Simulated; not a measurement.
# NiHO₂: which moments are parallel?

NiHO₂ (space group Cm, No. 8). Collinear spins, PBEsol+U. Red arrows stand for moments up, blue ones for moments down; the arrows' direction in space is only a way to draw them. Other atoms are drawn small. Thin lines mark a cell that repeats in the calculation.

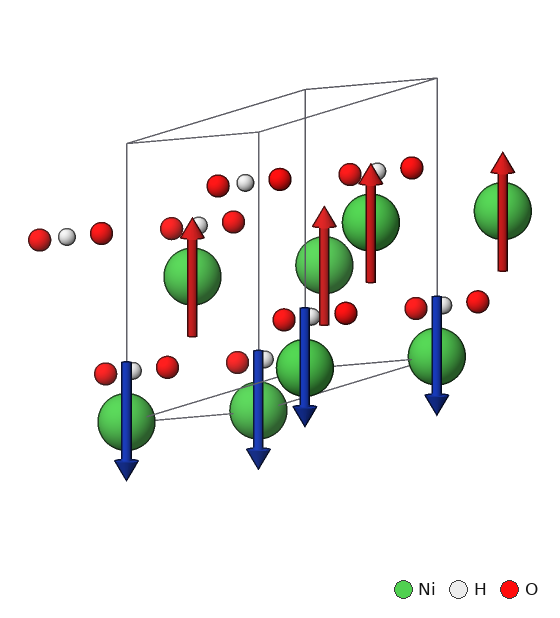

The Ni atoms carry 1.31 μB each, as the program attributes them to the atoms. Weaker moments, up to 0.18 μB on O, have no arrow. Counted once each, as many moments point up as down, so the order is antiferromagnetic; the picture shows some atoms more than once. Seen from any one Ni atom, both Ni at 2.85 Å are parallel; all four Ni at 3.03 Å are antiparallel; both Ni at 4.55 Å are antiparallel. One run doesn't tell whether another order has a lower energy.

The run (SCF, PBEsol+U, spin-polarised, NiHO2, 8 atoms, k-mesh 11×11×11, cutoff 420 eV) took 93 s on 2 threads of Arm Neoverse V1, shared host.
